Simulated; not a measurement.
**Single-point calculation of PH₃**

- system: PH₃
- method: RKS B3LYP-D4/def2-TZVPPD

The input adds 4 ghost centres (basis functions without nuclei or electrons, not drawn) at the places of a partner molecule, so the energy is that in the basis of the pair. The geometry: rigid move from PBE0-D4/def2-TZVP.

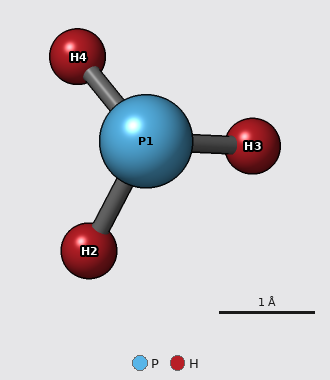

**Figure 1.** The input geometry (ball-and-stick view, seen on its broad side; atoms are numbered from 1 in the order of the input). Bond lengths as drawn: H–P 1.42 Å.

## The input
```yaml
crystal:
  periodic: [false, false, false]
  atoms:
    - {symbol: P, position_ang: [0.130900, 0.445380, 3.200707]}
    - {symbol: H, position_ang: [-1.210253, 0.070611, 2.942440]}
    - {symbol: H, position_ang: [-0.000963, 0.273087, 4.608532]}
    - {symbol: H, position_ang: [0.631255, -0.864264, 2.999946]}
basis:
  gaussian:
    orbitals: "def2-TZVPPD.json"
    ghost_atoms:
      - {symbol: N, position_ang: [0.017804, -0.064221, -1.566942]}
      - {symbol: H, position_ang: [-0.086626, -0.854163, -2.191841]}
      - {symbol: H, position_ang: [-0.638518, 0.645916, -1.867377]}
      - {symbol: H, position_ang: [0.946872, 0.312496, -1.709104]}
hamiltonian: {xc: {name: B3LYP}, dispersion: d4}
```

Launched with:
```bash
dft run in.yaml --threads 2 --pin off --events-out ev --progress --plain --max-ram 5222MiB
```

## What the program printed
```
Functional definition: B3LYP
  name "B3LYP"
  cite "Stephens, Devlin, Chabalowski & Frisch, J. Phys. Chem. 98, 11623 (1994) doi:10.1021/j100096a001"
  cite "Becke, Phys. Rev. A 38, 3098 (1988) doi:10.1103/PhysRevA.38.3098"
  cite "Lee, Yang & Parr, Phys. Rev. B 37, 785 (1988) doi:10.1103/PhysRevB.37.785"
  cite "Vosko, Wilk & Nusair, Can. J. Phys. 58, 1200 (1980) doi:10.1139/p80-159"
  parameter a0 = 0.2
  parameter ax = 0.72
  parameter ac = 0.81
  exchange = (1 - a0 - ax)*slater_x + ax*b88_x + a0*exact_x
  correlation = (1 - ac)*vwn_rpa_c + ac*lyp_c
845 factors; their error is unknown
mean field evaluation 1: about -9337.7882 eV, gradient 1.3e1 eV
mean field evaluation 2: about -9338.0693 eV, gradient 1.0e1 eV
mean field evaluation 4: about -9338.3347 eV, gradient 3.6e-1 eV
mean field evaluation 8: about -9338.3428 eV, gradient 3.9e-3 eV
mean field -9338.34282030 eV, -343.1777688898 hartree, gradient 2.1e-5 eV, S^2 0.000000; 0 other end points of the search recorded, 0 dependent functions left out
reference -9338.34302771 eV, -343.1777765120 hartree; 9, 9 occupied and 178, 178 virtual orbitals, 845 factors
Total energy: -9338.39078098 eV, -343.1795314126 hartree
```

## Key numbers

```csv
quantity,value
outcome,converged
total energy,−9338.3908 eV
mean-field energy,−9338.3430 eV
dispersion energy,−0.0478 eV
SCF solution under orbital rotations,stable
hardware,"2 threads of Arm Neoverse V1, 23 GiB of memory available, shared host"
wall time,1.8 s (CPU time 3.3 s)
peak memory,0.39 GiB
```
